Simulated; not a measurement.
## MoCl4F2: molecular dynamics (part 1 of 2)

MoCl4F2, SMILES [F][Mo]([F])([Cl])([Cl])([Cl])[Cl], computed with RKS BLYP/def2-SVP.

The geometry comes from this level: PBE0-D4/def2-TZVP.

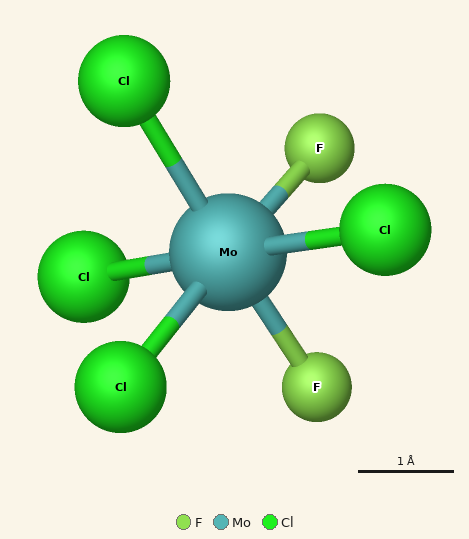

**Figure 1.** The starting structure (ball-and-stick view, seen at a tilt). Sticks mark near contacts.

Key numbers:

- outcome: finished
- mean temperature over the second half: 612 K
- trajectory: 50 steps, 50 fs
- ensemble: nve
- temperature in the input: 1000 K
- time step: 1 fs
- potential energy (last step): −57364.5283 eV
- SCF solution under orbital rotations (last step): stable
- largest force (length of the vector) (last step): 2.826 eV/Å
- dipole moment (last step): 0.38 D
- hardware: 4 threads of Intel Xeon, 15 GiB of memory available, shared host
- wall time: 55 s (CPU time 3.3 min)
- peak memory: 0.62 GiB

Remarks:

So short a trajectory is not equilibrated.

The input:
```yaml
crystal:
  periodic: [false, false, false]
  atoms:
    - {symbol: F, position_ang: [-1.342137, -0.324655, -1.260549]}
    - {symbol: Mo, position_ang: [-0.029345, -0.010025, -0.006996]}
    - {symbol: F, position_ang: [-1.376299, 0.283988, 1.214922]}
    - {symbol: Cl, position_ang: [-0.113716, -2.211462, 0.533108]}
    - {symbol: Cl, position_ang: [1.550763, -0.387664, -1.573512]}
    - {symbol: Cl, position_ang: [-0.135000, 2.189941, -0.549343]}
    - {symbol: Cl, position_ang: [1.507032, 0.391775, 1.596571]}
basis:
  gaussian: {orbitals: def2-SVP}
hamiltonian: {xc: {name: BLYP}}
md: {timestep: 1 fs, n_steps: 50, ensemble: nve, temperature: 1000, initial_velocities: maxwell_boltzmann, seed: 327}
```

Run as:
```bash
dft run in.yaml --threads 4 --pin off --events-out ev --progress --plain --max-ram 11315MiB
```

Output:
```
Functional definition: BLYP
  name "BLYP"
  cite "Becke, Phys. Rev. A 38, 3098 (1988) doi:10.1103/PhysRevA.38.3098"
  cite "Lee, Yang & Parr, Phys. Rev. B 37, 785 (1988) doi:10.1103/PhysRevB.37.785"
  parameter beta = 0.0042
  parameter a = 0.04918
  parameter b = 0.132
  parameter c = 0.2533
  parameter d = 0.349
  exchange = b88_x(beta = beta)
  correlation = lyp_c(a = a, b = b, c = c, d = d)
1379 factors; their error is unknown
mean field evaluation 1: about -57358.1166 eV, gradient 6.1e1 eV
mean field evaluation 2: about -57019.1437 eV, gradient 3.7e2 eV
mean field evaluation 4: about -57356.0811 eV, gradient 5.9e1 eV
mean field evaluation 8: about -57364.9240 eV, gradient 5.1e-2 eV
mean field -57364.84591205 eV, -2108.1192039786 hartree, gradient 2.3e-5 eV, S^2 0.000000; 0 other end points of the search recorded, 0 dependent functions left out
the calculation of the forces begins
reference -57364.84634104 eV, -2108.1192197437 hartree; 50, 50 occupied and 81, 81 virtual orbitals, 1379 factors
md step     0: t =     0.00 fs  T =  1000.0 K  F+E_penalty+E_count = -57364.84591205 eV  E_kin = 0.646300 eV  conserved = -57364.19961205 eV  (54 SCF iters)
these checks for a lower state are left out or cut short: starts, cluster_reference, orbital_swaps, neighbouring_geometries, increment
1379 factors; their error is unknown
mean field evaluation 16: about -57364.8468 eV, gradient 5.3e-2 eV
mean field -57364.84677569 eV, -2108.1192357170 hartree, gradient 1.4e-5 eV, S^2 0.000000; 0 other end points of the search recorded, 0 dependent functions left out
the calculation of the forces begins
reference -57364.84720465 eV, -2108.1192514810 hartree; 50, 50 occupied and 81, 81 virtual orbitals, 1379 factors
md step     1: t =     1.00 fs  T =  1001.4 K  F+E_penalty+E_count = -57364.84677569 eV  E_kin = 0.647173 eV  conserved = -57364.19960313 eV  (32 SCF iters)
[... from here on the SCF iterations and repeated set-up lines of each step are left out, up to the last step ...]
md step     2: t =     2.00 fs  T =  1004.2 K  F+E_penalty+E_count = -57364.84862920 eV  E_kin = 0.649029 eV  conserved = -57364.19960015 eV  (32 SCF iters)
md step     3: t =     3.00 fs  T =  1008.7 K  F+E_penalty+E_count = -57364.85150084 eV  E_kin = 0.651897 eV  conserved = -57364.19960371 eV  (32 SCF iters)
md step     4: t =     4.00 fs  T =  1014.5 K  F+E_penalty+E_count = -57364.85531309 eV  E_kin = 0.655699 eV  conserved = -57364.19961381 eV  (32 SCF iters)
md step     5: t =     5.00 fs  T =  1021.6 K  F+E_penalty+E_count = -57364.85988272 eV  E_kin = 0.660253 eV  conserved = -57364.19962985 eV  (32 SCF iters)
md step     6: t =     6.00 fs  T =  1029.4 K  F+E_penalty+E_count = -57364.86493063 eV  E_kin = 0.665280 eV  conserved = -57364.19965069 eV  (32 SCF iters)
md step     7: t =     7.00 fs  T =  1037.3 K  F+E_penalty+E_count = -57364.87010022 eV  E_kin = 0.670426 eV  conserved = -57364.19967452 eV  (33 SCF iters)
md step     8: t =     8.00 fs  T =  1044.8 K  F+E_penalty+E_count = -57364.87498414 eV  E_kin = 0.675284 eV  conserved = -57364.19970050 eV  (33 SCF iters)
md step     9: t =     9.00 fs  T =  1051.3 K  F+E_penalty+E_count = -57364.87914988 eV  E_kin = 0.679425 eV  conserved = -57364.19972531 eV  (33 SCF iters)
md step    10: t =    10.00 fs  T =  1055.9 K  F+E_penalty+E_count = -57364.88217449 eV  E_kin = 0.682427 eV  conserved = -57364.19974767 eV  (33 SCF iters)
md step    11: t =    11.00 fs  T =  1058.2 K  F+E_penalty+E_count = -57364.88367101 eV  E_kin = 0.683904 eV  conserved = -57364.19976672 eV  (33 SCF iters)
md step    12: t =    12.00 fs  T =  1057.6 K  F+E_penalty+E_count = -57364.88331166 eV  E_kin = 0.683531 eV  conserved = -57364.19978106 eV  (33 SCF iters)
md step    13: t =    13.00 fs  T =  1053.8 K  F+E_penalty+E_count = -57364.88084667 eV  E_kin = 0.681057 eV  conserved = -57364.19978924 eV  (33 SCF iters)
md step    14: t =    14.00 fs  T =  1046.5 K  F+E_penalty+E_count = -57364.87611772 eV  E_kin = 0.676326 eV  conserved = -57364.19979165 eV  (33 SCF iters)
md step    15: t =    15.00 fs  T =  1035.5 K  F+E_penalty+E_count = -57364.86906082 eV  E_kin = 0.669272 eV  conserved = -57364.19978837 eV  (33 SCF iters)
md step    16: t =    16.00 fs  T =  1021.1 K  F+E_penalty+E_count = -57364.85970544 eV  E_kin = 0.659926 eV  conserved = -57364.19977947 eV  (33 SCF iters)
md step    17: t =    17.00 fs  T =  1003.3 K  F+E_penalty+E_count = -57364.84816915 eV  E_kin = 0.648403 eV  conserved = -57364.19976595 eV  (34 SCF iters)
md step    18: t =    18.00 fs  T =   982.4 K  F+E_penalty+E_count = -57364.83464618 eV  E_kin = 0.634898 eV  conserved = -57364.19974857 eV  (34 SCF iters)
md step    19: t =    19.00 fs  T =   958.8 K  F+E_penalty+E_count = -57364.81939483 eV  E_kin = 0.619667 eV  conserved = -57364.19972810 eV  (33 SCF iters)
md step    20: t =    20.00 fs  T =   933.0 K  F+E_penalty+E_count = -57364.80272335 eV  E_kin = 0.603018 eV  conserved = -57364.19970570 eV  (34 SCF iters)
md step    21: t =    21.00 fs  T =   905.6 K  F+E_penalty+E_count = -57364.78497406 eV  E_kin = 0.585292 eV  conserved = -57364.19968202 eV  (34 SCF iters)
md step    22: t =    22.00 fs  T =   877.1 K  F+E_penalty+E_count = -57364.76650971 eV  E_kin = 0.566852 eV  conserved = -57364.19965815 eV  (33 SCF iters)
md step    23: t =    23.00 fs  T =   848.0 K  F+E_penalty+E_count = -57364.74769893 eV  E_kin = 0.548064 eV  conserved = -57364.19963517 eV  (34 SCF iters)
md step    24: t =    24.00 fs  T =   819.0 K  F+E_penalty+E_count = -57364.72890274 eV  E_kin = 0.529289 eV  conserved = -57364.19961343 eV  (34 SCF iters)
md step    25: t =    25.00 fs  T =   790.5 K  F+E_penalty+E_count = -57364.71046395 eV  E_kin = 0.510871 eV  conserved = -57364.19959341 eV  (34 SCF iters)
md step    26: t =    26.00 fs  T =   763.0 K  F+E_penalty+E_count = -57364.69269711 eV  E_kin = 0.493121 eV  conserved = -57364.19957582 eV  (34 SCF iters)
md step    27: t =    27.00 fs  T =   737.0 K  F+E_penalty+E_count = -57364.67587916 eV  E_kin = 0.476318 eV  conserved = -57364.19956095 eV  (34 SCF iters)
md step    28: t =    28.00 fs  T =   712.8 K  F+E_penalty+E_count = -57364.66024277 eV  E_kin = 0.460693 eV  conserved = -57364.19954927 eV  (34 SCF iters)
md step    29: t =    29.00 fs  T =   690.7 K  F+E_penalty+E_count = -57364.64597006 eV  E_kin = 0.446429 eV  conserved = -57364.19954096 eV  (34 SCF iters)
md step    30: t =    30.00 fs  T =   671.0 K  F+E_penalty+E_count = -57364.63318823 eV  E_kin = 0.433652 eV  conserved = -57364.19953590 eV  (34 SCF iters)
md step    31: t =    31.00 fs  T =   653.6 K  F+E_penalty+E_count = -57364.62196780 eV  E_kin = 0.422433 eV  conserved = -57364.19953491 eV  (93 SCF iters)
md step    32: t =    32.00 fs  T =   638.7 K  F+E_penalty+E_count = -57364.61231895 eV  E_kin = 0.412782 eV  conserved = -57364.19953735 eV  (35 SCF iters)
md step    33: t =    33.00 fs  T =   626.1 K  F+E_penalty+E_count = -57364.60419445 eV  E_kin = 0.404651 eV  conserved = -57364.19954365 eV  (36 SCF iters)
md step    34: t =    34.00 fs  T =   615.7 K  F+E_penalty+E_count = -57364.59748970 eV  E_kin = 0.397937 eV  conserved = -57364.19955318 eV  (36 SCF iters)
md step    35: t =    35.00 fs  T =   607.3 K  F+E_penalty+E_count = -57364.59204854 eV  E_kin = 0.392483 eV  conserved = -57364.19956571 eV  (36 SCF iters)
md step    36: t =    36.00 fs  T =   600.5 K  F+E_penalty+E_count = -57364.58766908 eV  E_kin = 0.388088 eV  conserved = -57364.19958069 eV  (36 SCF iters)
md step    37: t =    37.00 fs  T =   594.9 K  F+E_penalty+E_count = -57364.58411320 eV  E_kin = 0.384515 eV  conserved = -57364.19959785 eV  (36 SCF iters)
md step    38: t =    38.00 fs  T =   590.3 K  F+E_penalty+E_count = -57364.58111637 eV  E_kin = 0.381501 eV  conserved = -57364.19961539 eV  (36 SCF iters)
md step    39: t =    39.00 fs  T =   586.1 K  F+E_penalty+E_count = -57364.57840442 eV  E_kin = 0.378772 eV  conserved = -57364.19963278 eV  (36 SCF iters)
md step    40: t =    40.00 fs  T =   581.9 K  F+E_penalty+E_count = -57364.57570787 eV  E_kin = 0.376059 eV  conserved = -57364.19964887 eV  (36 SCF iters)
md step    41: t =    41.00 fs  T =   577.3 K  F+E_penalty+E_count = -57364.57278057 eV  E_kin = 0.373118 eV  conserved = -57364.19966243 eV  (36 SCF iters)
md step    42: t =    42.00 fs  T =   572.1 K  F+E_penalty+E_count = -57364.56941860 eV  E_kin = 0.369746 eV  conserved = -57364.19967225 eV  (36 SCF iters)
md step    43: t =    43.00 fs  T =   566.0 K  F+E_penalty+E_count = -57364.56547918 eV  E_kin = 0.365802 eV  conserved = -57364.19967737 eV  (36 SCF iters)
md step    44: t =    44.00 fs  T =   558.9 K  F+E_penalty+E_count = -57364.56089685 eV  E_kin = 0.361220 eV  conserved = -57364.19967679 eV  (36 SCF iters)
md step    45: t =    45.00 fs  T =   550.9 K  F+E_penalty+E_count = -57364.55569626 eV  E_kin = 0.356027 eV  conserved = -57364.19966953 eV  (36 SCF iters)
md step    46: t =    46.00 fs  T =   542.1 K  F+E_penalty+E_count = -57364.55000065 eV  E_kin = 0.350345 eV  conserved = -57364.19965613 eV  (36 SCF iters)
md step    47: t =    47.00 fs  T =   532.9 K  F+E_penalty+E_count = -57364.54403037 eV  E_kin = 0.344393 eV  conserved = -57364.19963783 eV  (36 SCF iters)
md step    48: t =    48.00 fs  T =   523.7 K  F+E_penalty+E_count = -57364.53809128 eV  E_kin = 0.338476 eV  conserved = -57364.19961492 eV  (36 SCF iters)
md step    49: t =    49.00 fs  T =   515.2 K  F+E_penalty+E_count = -57364.53255812 eV  E_kin = 0.332968 eV  conserved = -57364.19958963 eV  (36 SCF iters)
these checks for a lower state are left out or cut short: starts, cluster_reference, orbital_swaps, neighbouring_geometries, increment
1379 factors; their error is unknown
mean field -57364.52784342 eV, -2108.1075151720 hartree, gradient 2.1e-5 eV, S^2 0.000000; 0 other end points of the search recorded, 0 dependent functions left out
the calculation of the forces begins
reference -57364.52828162 eV, -2108.1075312759 hartree; 50, 50 occupied and 81, 81 virtual orbitals, 1379 factors
1379 factors; their error is unknown
mean field evaluation 416: about -57364.5605 eV, gradient 3.7e0 eV
mean field evaluation 448: about -57364.4487 eV, gradient 1.4e0 eV
mean field -57364.52784342 eV, -2108.1075151720 hartree, gradient 2.1e-5 eV, S^2 0.000000; 5 other end points of the search recorded, 0 dependent functions left out
the calculation of the forces begins
reference -57364.52828162 eV, -2108.1075312759 hartree; 50, 50 occupied and 81, 81 virtual orbitals, 1379 factors
md step    50: t =    50.00 fs  T =   507.9 K  F+E_penalty+E_count = -57364.52784342 eV  E_kin = 0.328280 eV  conserved = -57364.19956384 eV  (111 SCF iters)
```
